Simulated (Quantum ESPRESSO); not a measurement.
# AlCr2: parallel and opposed starts

Aim: find out which collinear order of AlCr2 costs least.

Main program and level: Quantum ESPRESSO 7.5; LDA; plane waves with GBRV 1.5 LDA potentials, no spin-orbit coupling.

**1. Starting point**

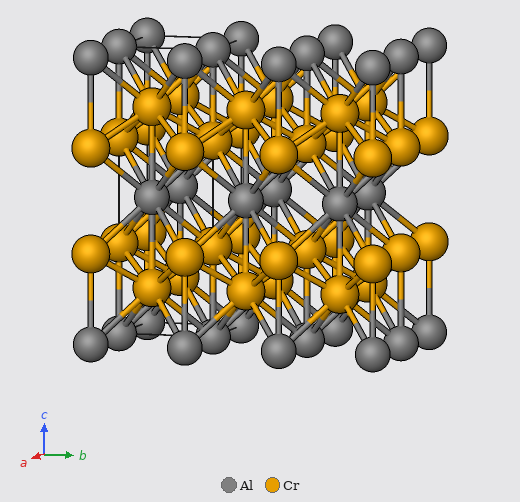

The cell as given, slightly off an axis (aluminium grey, chromium orange). 2×3×1 cells are drawn. This picture shows the conventional cell, with its axes. Some periodic images of atoms are drawn too.

The cell comes from Materials Project 2023-11-01, a database of computed structures, and need not be the stable phase.

**2. Start 1: ferro ++**

The signs are those of the starting moments on the seeded atoms, the atoms that are given a moment.

The input, pw.in:

```
&CONTROL
  calculation = 'scf'
  prefix = 'pwscf'
  outdir = './tmp'
  pseudo_dir = './pseudo'
  disk_io = 'nowf'
/
&SYSTEM
  ibrav = 0
  nat = 3
  ntyp = 2
  ecutwfc = 40
  ecutrho = 280
  nbnd = 26
  occupations = 'smearing'
  smearing = 'fd'
  degauss = 0.00734986
  nspin = 2
  starting_magnetization(1) = 0
  starting_magnetization(2) = 0.1786
/
&ELECTRONS
  conv_thr = 6d-09
  electron_maxstep = 150
  mixing_beta = 0.3
/
ATOMIC_SPECIES
Al     26.9815 al_lda_v1.uspp.F.UPF
Cr     51.9961 cr_lda_v1.5.uspp.F.UPF
CELL_PARAMETERS angstrom
  -1.4653896680    1.4653896680    4.3128422586
   1.4653896680   -1.4653896680    4.3128422586
   1.4653896680    1.4653896680   -4.3128422586
ATOMIC_POSITIONS crystal
Al      0.0000000000    0.0000000000    0.0000000000
Cr      0.3154927300    0.3154927300    0.0000000000
Cr      0.6845072700    0.6845072700    0.0000000000
K_POINTS automatic
12 12 12 0 0 0
```

Run with:

```console
> OMP_NUM_THREADS=1 mpirun -n 4 pw.x -nk 4 -in pw.in > pw.out
```

Log:

```text
Program PWSCF v.7.5 starts

     Message from routine setup:
     using ibrav=0 with symmetry is DISCOURAGED, use correct ibrav instead

     K-points division:     npool     =       4
     Subspace diagonalization in iterative solution of the eigenvalue problem:

     G-vector sticks info
     --------------------
     sticks:   dense  smooth     PW     G-vecs:    dense   smooth      PW
     Sum        1419     811    321                19719     8529    2105

     Using Slab Decomposition

     bravais-lattice index     =            0
     lattice parameter (alat)  =       9.0422  a.u.
     unit-cell volume          =     249.9922 (a.u.)^3
     number of atoms/cell      =            3
     number of atomic types    =            2
     number of electrons       =        31.00
     number of Kohn-Sham states=           26
     kinetic-energy cutoff     =      40.0000  Ry
     charge density cutoff     =     280.0000  Ry
     scf convergence threshold =      6.0E-09
     mixing beta               =       0.3000
     number of iterations used =            8  plain     mixing
     Exchange-correlation=  SLA  PZ   NOGX NOGC
                           (   1   1   0   0   0   0   0)

     celldm(1)=   9.042165  celldm(2)=   0.000000  celldm(3)=   0.000000
     celldm(4)=   0.000000  celldm(5)=   0.000000  celldm(6)=   0.000000

     crystal axes: (cart. coord. in units of alat)
               a(1) = (  -0.306252   0.306252   0.901343 )
               a(2) = (   0.306252  -0.306252   0.901343 )
               a(3) = (   0.306252   0.306252  -0.901343 )

     reciprocal axes: (cart. coord. in units 2 pi/alat)
               b(1) = (  0.000000  1.632640  0.554728 )
               b(2) = (  1.632640  0.000000  0.554728 )
               b(3) = (  1.632640  1.632640  0.000000 )

     PseudoPot. # 1 for Al read from file:
     al_lda_v1.uspp.F.UPF
     Pseudo is Ultrasoft + core correction, Zval =  3.0
     Generated by new atomic code, or converted to UPF format
     Using radial grid of  893 points,  3 beta functions with:
                l(1) =   0
                l(2) =   1
                l(3) =   2
     Q(r) pseudized with  8 coefficients,  rinner =    0.900   0.900   0.900
                                                       0.900   0.900

     PseudoPot. # 2 for Cr read from file:
     cr_lda_v1.5.uspp.F.UPF
     Pseudo is Ultrasoft + core correction, Zval = 14.0
     Generated by new atomic code, or converted to UPF format
     Using radial grid of  857 points,  6 beta functions with:
                l(1) =   0
                l(2) =   0
                l(3) =   1
                l(4) =   1
                l(5) =   2
                l(6) =   2
     Q(r) pseudized with  8 coefficients,  rinner =    0.950   0.950   0.950
                                                       0.950   0.950

     atomic species   valence    mass     pseudopotential
     Al                3.00    26.98150     Al( 1.00)
     Cr               14.00    51.99610     Cr( 1.00)

     Starting magnetic structure
     atomic species   magnetization
     Al              0.000
     Cr              0.179

     16 Sym. Ops., with inversion, found

   Cartesian axes

     site n.     atom                  positions (alat units)
         1        Al     tau(   1) = (   0.0000000   0.0000000   0.0000000  )
         2        Cr     tau(   2) = (  -0.0000000  -0.0000000   0.5687342  )
         3        Cr     tau(   3) = (   0.0000000   0.0000000   1.2339514  )

     number of k points=   163  Fermi-Dirac smearing, width (Ry)=  0.0073

     Number of k-points >= 100: set verbosity='high' to print them.

     Dense  grid:    19719 G-vectors     FFT dimensions: (  50,  50,  50)

     Smooth grid:     8529 G-vectors     FFT dimensions: (  40,  40,  40)

     Check: negative core charge=   -0.000007
     Generating pointlists ...
     new r_m :   0.2253 (alat units)  2.0368 (a.u.) for type    1
     new r_m :   0.2035 (alat units)  1.8399 (a.u.) for type    2

     Initial potential from superposition of free atoms

     starting charge      28.9978, renormalised to      31.0000

     negative rho (up, down):  2.677E-04 1.846E-04
     Starting wfcs are   24 randomized atomic wfcs +    2 random wfcs

     Self-consistent Calculation

     iteration #  1     ecut=    40.00 Ry     beta= 0.30
     Davidson diagonalization with overlap
     ethr =  1.00E-02,  avg # of iterations =  5.4

     negative rho (up, down):  3.760E-04 6.471E-04

     total energy              =    -356.40558610 Ry
     estimated scf accuracy    <       5.54141831 Ry

     total magnetization       =     1.15 Bohr mag/cell
     absolute magnetization    =     1.26 Bohr mag/cell

     iteration #  2     ecut=    40.00 Ry     beta= 0.30
     Davidson diagonalization with overlap
     ethr =  1.00E-02,  avg # of iterations =  2.1

     negative rho (up, down):  2.223E-04 6.414E-04

     total energy              =    -357.47303298 Ry
     estimated scf accuracy    <       0.88310455 Ry

     total magnetization       =     1.98 Bohr mag/cell
     absolute magnetization    =     2.08 Bohr mag/cell

     iteration #  3     ecut=    40.00 Ry     beta= 0.30
     Davidson diagonalization with overlap
     ethr =  2.85E-03,  avg # of iterations =  1.2

     negative rho (up, down):  9.971E-05 8.086E-04

     total energy              =    -357.61040236 Ry
     estimated scf accuracy    <       0.10522562 Ry

     total magnetization       =     1.34 Bohr mag/cell
     absolute magnetization    =     1.49 Bohr mag/cell

     [... further iterations left out ...]

     iteration # 11     ecut=    40.00 Ry     beta= 0.30
     Davidson diagonalization with overlap
     ethr =  2.56E-08,  avg # of iterations =  1.7

     negative rho (up, down):  2.019E-04 2.045E-04

     total energy              =    -357.65264956 Ry
     estimated scf accuracy    <       0.00000101 Ry

     total magnetization       =    -0.01 Bohr mag/cell
     absolute magnetization    =     0.01 Bohr mag/cell

     iteration # 12     ecut=    40.00 Ry     beta= 0.30
     Davidson diagonalization with overlap
     ethr =  3.26E-09,  avg # of iterations =  2.1

     negative rho (up, down):  2.028E-04 2.034E-04

     total energy              =    -357.65265247 Ry
     estimated scf accuracy    <       0.00000031 Ry

     total magnetization       =     0.00 Bohr mag/cell
     absolute magnetization    =     0.01 Bohr mag/cell

     iteration # 13     ecut=    40.00 Ry     beta= 0.30
     Davidson diagonalization with overlap
     ethr =  9.99E-10,  avg # of iterations =  1.6

     negative rho (up, down):  2.031E-04 2.030E-04

     total energy              =    -357.65265272 Ry
     estimated scf accuracy    <       0.00000005 Ry

     total magnetization       =     0.00 Bohr mag/cell
     absolute magnetization    =     0.00 Bohr mag/cell

     iteration # 14     ecut=    40.00 Ry     beta= 0.30
     Davidson diagonalization with overlap
     ethr =  1.47E-10,  avg # of iterations =  2.0

     negative rho (up, down):  2.031E-04 2.030E-04

     Magnetic moment per site  (integrated on atomic sphere of radius R)
     atom   1 (R=0.225)  charge=  1.5148  magn=  0.0000
     atom   2 (R=0.203)  charge= 12.0099  magn= -0.0000
     atom   3 (R=0.203)  charge= 12.0099  magn= -0.0000

     End of self-consistent calculation

     Number of k-points >= 100: set verbosity='high' to print the bands.

     the Fermi energy is    15.1341 ev

!    total energy              =    -357.65265276 Ry
     estimated scf accuracy    <          8.9E-10 Ry
     smearing contrib. (-TS)   =      -0.00599994 Ry
     internal energy E=F+TS    =    -357.64665282 Ry

     The total energy is F=E-TS. E is the sum of the following terms:
     one-electron contribution =    -190.67201501 Ry
     hartree contribution      =     109.75454605 Ry
     xc contribution           =     -48.72677088 Ry
     ewald contribution        =    -228.00241297 Ry

     total magnetization       =    -0.00 Bohr mag/cell
     absolute magnetization    =     0.00 Bohr mag/cell

     convergence has been achieved in  14 iterations

=------------------------------------------------------------------------------=
   JOB DONE.
=------------------------------------------------------------------------------=
```

Wall time 65 s (4 MPI ranks of AMD EPYC 9R14 (Zen 4), shared host); peak memory 0.48 GiB.

The spin moment in the atom's sphere vanishes on all atoms.

This step gave:

| Item | Value |
| --- | --- |
| smearing term TS | 0.08163 eV |
| magnetization | 0 μB |
| absolute magnetization | 0 μB |
| final state | non-magnetic |

**3. Run 2 (antiferro +−)**

Edit pw.in of step 2 so:

```diff
@@ -10,6 +10,6 @@
   nat = 3
-  ntyp = 2
+  ntyp = 3
   ecutwfc = 40
   ecutrho = 280
-  nbnd = 26
+  nbnd = 23
   occupations = 'smearing'
@@ -20,2 +20,3 @@
   starting_magnetization(2) = 0.1786
+  starting_magnetization(3) = -0.1786
 /
@@ -28,3 +29,4 @@
 Al     26.9815 al_lda_v1.uspp.F.UPF
-Cr     51.9961 cr_lda_v1.5.uspp.F.UPF
+Cr1    51.9961 cr_lda_v1.5.uspp.F.UPF
+Cr2    51.9961 cr_lda_v1.5.uspp.F.UPF
 CELL_PARAMETERS angstrom
@@ -35,4 +37,4 @@
 Al      0.0000000000    0.0000000000    0.0000000000
-Cr      0.3154927300    0.3154927300    0.0000000000
-Cr      0.6845072700    0.6845072700    0.0000000000
+Cr1     0.3154927300    0.3154927300    0.0000000000
+Cr2     0.6845072700    0.6845072700    0.0000000000
 K_POINTS automatic
```

Log:

```text
[banner, memory and clock lines left out]
Program PWSCF v.7.5 starts

     Message from routine setup:
     using ibrav=0 with symmetry is DISCOURAGED, use correct ibrav instead

     bravais-lattice index     =            0
     lattice parameter (alat)  =       9.0422  a.u.
     unit-cell volume          =     249.9922 (a.u.)^3
     number of atoms/cell      =            3
     number of atomic types    =            3
     number of electrons       =        31.00
     number of Kohn-Sham states=           23
     kinetic-energy cutoff     =      40.0000  Ry
     charge density cutoff     =     280.0000  Ry
     scf convergence threshold =      6.0E-09
     mixing beta               =       0.3000
     number of iterations used =            8  plain     mixing
     Exchange-correlation=  SLA  PZ   NOGX NOGC
                           (   1   1   0   0   0   0   0)

     celldm(1)=   9.042165  celldm(2)=   0.000000  celldm(3)=   0.000000
     celldm(4)=   0.000000  celldm(5)=   0.000000  celldm(6)=   0.000000

     crystal axes: (cart. coord. in units of alat)
               a(1) = (  -0.306252   0.306252   0.901343 )
               a(2) = (   0.306252  -0.306252   0.901343 )
               a(3) = (   0.306252   0.306252  -0.901343 )

     reciprocal axes: (cart. coord. in units 2 pi/alat)
               b(1) = (  0.000000  1.632640  0.554728 )
               b(2) = (  1.632640  0.000000  0.554728 )
               b(3) = (  1.632640  1.632640  0.000000 )

     PseudoPot. # 1 for Al read from file:
     al_lda_v1.uspp.F.UPF
     Pseudo is Ultrasoft + core correction, Zval =  3.0

     PseudoPot. # 2 for Cr read from file:
     cr_lda_v1.5.uspp.F.UPF
     Pseudo is Ultrasoft + core correction, Zval = 14.0

     PseudoPot. # 3 for Cr read from file:
     cr_lda_v1.5.uspp.F.UPF
     Pseudo is Ultrasoft + core correction, Zval = 14.0

     atomic species   valence    mass     pseudopotential
     Al                3.00    26.98150     Al( 1.00)
     Cr1              14.00    51.99610     Cr( 1.00)
     Cr2              14.00    51.99610     Cr( 1.00)

     Starting magnetic structure
     atomic species   magnetization
     Al              0.000
     Cr1             0.179
     Cr2            -0.179

      8 Sym. Ops. (no inversion) found

   Cartesian axes

     site n.     atom                  positions (alat units)
         1        Al     tau(   1) = (   0.0000000   0.0000000   0.0000000  )
         2        Cr1    tau(   2) = (  -0.0000000  -0.0000000   0.5687342  )
         3        Cr2    tau(   3) = (   0.0000000   0.0000000   1.2339514  )

     number of k points=   163  Fermi-Dirac smearing, width (Ry)=  0.0073

     Number of k-points >= 100: set verbosity='high' to print them.

     Dense  grid:    19719 G-vectors     FFT dimensions: (  50,  50,  50)

     Smooth grid:     8529 G-vectors     FFT dimensions: (  40,  40,  40)

     Check: negative core charge=   -0.000007
     Generating pointlists ...
     new r_m :   0.2253 (alat units)  2.0368 (a.u.) for type    1
     new r_m :   0.2035 (alat units)  1.8399 (a.u.) for type    2
     new r_m :   0.2035 (alat units)  1.8399 (a.u.) for type    3

     Initial potential from superposition of free atoms

     starting charge      28.9978, renormalised to      31.0000

     negative rho (up, down):  2.261E-04 2.261E-04
     Starting wfcs are   24 randomized atomic wfcs

     Self-consistent Calculation

     iteration #  1     ecut=    40.00 Ry     beta= 0.30
     Davidson diagonalization with overlap
     ethr =  1.00E-02,  avg # of iterations =  4.6

     negative rho (up, down):  5.192E-04 5.192E-04

     total energy              =    -356.52136819 Ry
     estimated scf accuracy    <       5.26412322 Ry

     total magnetization       =     0.00 Bohr mag/cell
     absolute magnetization    =     1.59 Bohr mag/cell

     iteration #  2     ecut=    40.00 Ry     beta= 0.30
     Davidson diagonalization with overlap
     ethr =  1.00E-02,  avg # of iterations =  2.4

     negative rho (up, down):  5.221E-04 5.221E-04

     total energy              =    -357.54586352 Ry
     estimated scf accuracy    <       0.62933342 Ry

     total magnetization       =     0.00 Bohr mag/cell
     absolute magnetization    =     3.03 Bohr mag/cell

     [... further iterations left out ...]

     iteration # 15     ecut=    40.00 Ry     beta= 0.30
     Davidson diagonalization with overlap
     ethr =  1.25E-09,  avg # of iterations =  2.8

     negative rho (up, down):  2.030E-04 2.030E-04

     total energy              =    -357.65265228 Ry
     estimated scf accuracy    <       0.00000004 Ry

     total magnetization       =    -0.00 Bohr mag/cell
     absolute magnetization    =     0.01 Bohr mag/cell

     iteration # 16     ecut=    40.00 Ry     beta= 0.30
     Davidson diagonalization with overlap
     ethr =  1.33E-10,  avg # of iterations =  3.2

     negative rho (up, down):  2.031E-04 2.030E-04

     Magnetic moment per site  (integrated on atomic sphere of radius R)
     atom   1 (R=0.225)  charge=  1.5148  magn=  0.0000
     atom   2 (R=0.203)  charge= 12.0099  magn=  0.0004
     atom   3 (R=0.203)  charge= 12.0100  magn= -0.0004

     End of self-consistent calculation

     Number of k-points >= 100: set verbosity='high' to print the bands.

     the Fermi energy is    15.1341 ev

!    total energy              =    -357.65265276 Ry
     estimated scf accuracy    <          1.6E-09 Ry
     smearing contrib. (-TS)   =      -0.00599994 Ry
     internal energy E=F+TS    =    -357.64665282 Ry

     The total energy is F=E-TS. E is the sum of the following terms:
     one-electron contribution =    -190.67200046 Ry
     hartree contribution      =     109.75453311 Ry
     xc contribution           =     -48.72677250 Ry
     ewald contribution        =    -228.00241297 Ry

     total magnetization       =    -0.00 Bohr mag/cell
     absolute magnetization    =     0.00 Bohr mag/cell

     convergence has been achieved in  16 iterations
```

The job ended after 72 s (4 MPI ranks; peak memory 0.47 GiB).

(Continued in part 2 of 2.)

[Logs and program files are shortened in this print: banners, set-up blocks, solver, clock and traceback lines can be left out without a mark of their own.]

[Logs are printed without paths, hosts, clocks, repeated set-up lines and the standing remarks that a program may print on its own settings, such as how far it seeks lower states.]

[Hosts, paths, dates, database ids (printed as entryN), source tags and the programs' standing remarks are cut or masked in the printed files.]

[Where a cell is said to come from a database of computed structures, the database is the Materials Project.]
